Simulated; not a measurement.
**Ba2CaMoO6 (Fm-3m): equation of state with a fit**

Where is the equilibrium volume of Ba2CaMoO6 (Fm-3m), and how stiff is it? Wanted for Ba2CaMoO6 (Fm-3m): an equation of state with a fit.

All numbers are computed with an electronic-structure code through its Python package. Level of theory: DFT PBEsol, plane waves, PAW.

### Step 1. Starting point

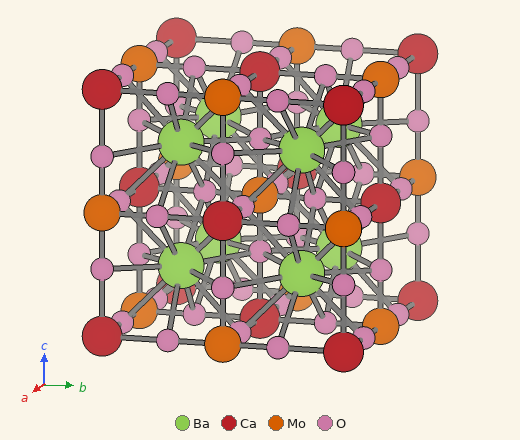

The structure that the script starts from, seen slightly off an axis (barium green, calcium red, molybdenum orange, oxygen pink). The cell is the conventional one. Atoms on cell faces are repeated.

No structure file is read: the coordinates are typed or built in the script.

### Step 2. The code

Input file eos.py:

```python
import dft as az
from ase.eos import EquationOfState
from ase.units import GPa
import numpy as np

VECTORS = np.array([
    [0.0, 4.19006, 4.19006],
    [4.19006, 0.0, 4.19006],
    [4.19006, 4.19006, 0.0],
])
SITES = [
    ('Ba', (0.25, 0.25, 0.25)),
    ('Ba', (0.75, 0.75, 0.75)),
    ('Ca', (0.0, 0.0, 0.0)),
    ('Mo', (0.5, 0.5, 0.5)),
    ('O', (0.72814, 0.27186, 0.27186)),
    ('O', (0.27186, 0.72814, 0.27186)),
    ('O', (0.27186, 0.72814, 0.72814)),
    ('O', (0.72814, 0.27186, 0.72814)),
    ('O', (0.27186, 0.27186, 0.72814)),
    ('O', (0.72814, 0.72814, 0.27186)),
]


def on_lattice(cell):
    crystal = az.Crystal(lattice=az.Lattice.of(cell))
    for symbol, position in SITES:
        crystal = crystal.atom(symbol, position)
    return crystal

volumes, energies, pressures = [], [], []
for scale in np.linspace(0.92, 1.08, 7):
    cell = VECTORS * scale ** (1 / 3)
    calculation = (
        on_lattice(cell).calculation()
        .functional('pbesol')
        .occupations(az.OccupationsMethod.FERMI_DIRAC, width=0.05)
        .basis(470)
        .kpoints(6, 6, 6)
        .stress()
    )
    summary = calculation.run(threads=1, backend='cpu').report
    volumes.append(abs(np.linalg.det(cell)) / len(SITES))
    energies.append(summary['free_energy_ev'] / len(SITES))
    pressures.append(np.trace(summary['stress_gpa']) / 3)
    print(f'V = {volumes[-1]:8.4f} A^3/atom  F = {energies[-1]:.5f} eV/atom  P = {pressures[-1]:8.3f} GPa')

eos = EquationOfState(volumes, energies, eos='birchmurnaghan')
v0, e0, bulk = eos.fit()
print(f'V0 = {v0:.4f} A^3/atom, E0 = {e0:.5f} eV/atom, B = {bulk / GPa:.1f} GPa')
eos.plot('eos.png')
```

### Step 3. The calls as engine input

The engine receives this input (first run):

```yaml
crystal:
  lattice:
    - [0.0, 4.07520553718658, 4.07520553718658]
    - [4.07520553718658, 0.0, 4.07520553718658]
    - [4.07520553718658, 4.07520553718658, 0.0]
  atoms:
    - { symbol: Ba, position: [0.25, 0.25, 0.25] }
    - { symbol: Ba, position: [0.75, 0.75, 0.75] }
    - { symbol: Ca, position: [0.0, 0.0, 0.0] }
    - { symbol: Mo, position: [0.5, 0.5, 0.5] }
    - { symbol: O, position: [0.72814, 0.27186, 0.27186] }
    - { symbol: O, position: [0.27186, 0.72814, 0.27186] }
    - { symbol: O, position: [0.27186, 0.72814, 0.72814] }
    - { symbol: O, position: [0.72814, 0.27186, 0.72814] }
    - { symbol: O, position: [0.27186, 0.27186, 0.72814] }
    - { symbol: O, position: [0.72814, 0.72814, 0.27186] }
basis:
  ecutwfc: 470.0
kpoints:
  mp_grid:
    grid: [6, 6, 6]
hamiltonian:
  xc: pbesol
scf:
  occupations:
    method: fermi_dirac
    width: 0.05
output:
  stress: true
```

### Step 4. Launch

Started as:

```
$ python eos.py
```

Output:

```text
V =  13.5356 A^3/atom  F = -2179.35702 eV/atom  P =   13.103 GPa
V =  13.9280 A^3/atom  F = -2179.38223 eV/atom  P =    7.619 GPa
V =  14.3203 A^3/atom  F = -2179.39496 eV/atom  P =    2.894 GPa
V =  14.7126 A^3/atom  F = -2179.39694 eV/atom  P =   -1.179 GPa
V =  15.1050 A^3/atom  F = -2179.38965 eV/atom  P =   -4.690 GPa
V =  15.4973 A^3/atom  F = -2179.37436 eV/atom  P =   -7.716 GPa
V =  15.8897 A^3/atom  F = -2179.35220 eV/atom  P =  -10.322 GPa
V0 = 14.5930 A^3/atom, E0 = -2179.39738 eV/atom, B = 147.0 GPa
```

Wall time 16 s (1 thread of AMD EPYC 9R45 (Zen 5), shared host); peak memory 0.61 GiB.

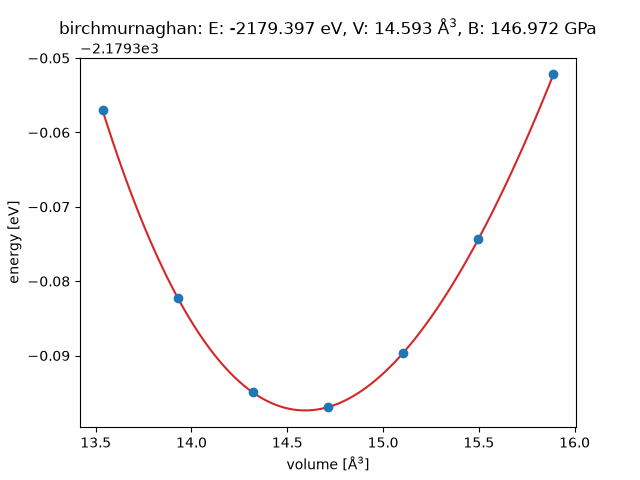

eos.png, as the script drew it.

### Step 5. What changed from run to run

The engine's inputs for some of the other runs:

Run 2, against run 1:

```diff
@@ -3,3 +3,3 @@
-    - [0.0, 4.07520553718658, 4.07520553718658]
-    - [4.07520553718658, 0.0, 4.07520553718658]
-    - [4.07520553718658, 4.07520553718658, 0.0]
+    - [0.0, 4.114205089019034, 4.114205089019034]
+    - [4.114205089019034, 0.0, 4.114205089019034]
+    - [4.114205089019034, 4.114205089019034, 0.0]
```

Run 3, against run 1:

```diff
@@ -3,3 +3,3 @@
-    - [0.0, 4.07520553718658, 4.07520553718658]
-    - [4.07520553718658, 0.0, 4.07520553718658]
-    - [4.07520553718658, 4.07520553718658, 0.0]
+    - [0.0, 4.152478962128911, 4.152478962128911]
+    - [4.152478962128911, 0.0, 4.152478962128911]
+    - [4.152478962128911, 4.152478962128911, 0.0]
```

Run 6, against run 1:

```diff
@@ -3,3 +3,3 @@
-    - [0.0, 4.07520553718658, 4.07520553718658]
-    - [4.07520553718658, 0.0, 4.07520553718658]
-    - [4.07520553718658, 4.07520553718658, 0.0]
+    - [0.0, 4.263263584469602, 4.263263584469602]
+    - [4.263263584469602, 0.0, 4.263263584469602]
+    - [4.263263584469602, 4.263263584469602, 0.0]
```

### Step 6. The runs side by side

The 7 runs, in the order started:

```tsv
run	volume (Å³/atom)	energy from run 4 (meV/atom)	pressure (GPa)	SCF cycles	CPU time (s)
1	13.536	39.92	13.10	6	1.9
2	13.928	14.71	7.62	6	1.9
3	14.320	1.98	2.89	6	1.9
4	14.713	0.00	-1.18	6	2.2
5	15.105	7.29	-4.69	6	2.2
6	15.497	22.58	-7.72	7	2.2
7	15.890	44.74	-10.32	7	2.3
```

### Step 7. Results

| quantity | value |
| --- | --- |
| runs compared | 7 |
| range of energy | 44.74 meV/atom |
| lowest point, volume (Å³/atom) | 14.713 |
| equilibrium volume (fit) | 14.59 Å³/atom |
| bulk modulus (fit) | 147 GPa |

What this shows: A third-order Birch-Murnaghan fit through the 7 points has its minimum at 14.59 Å³ an atom, 0.8 % below the typed cell, with a bulk modulus of 147 GPa and dB/dP = 4.5. From that minimum the energy rises by 40.4 meV an atom on the compressed side and 45.2 meV on the expanded side. Notes:
- Spin is left out of this run.
- Shape and fractional positions are held along the curve, so the bulk modulus is an upper value where they are free to relax.
- Pressure is positive in compression.
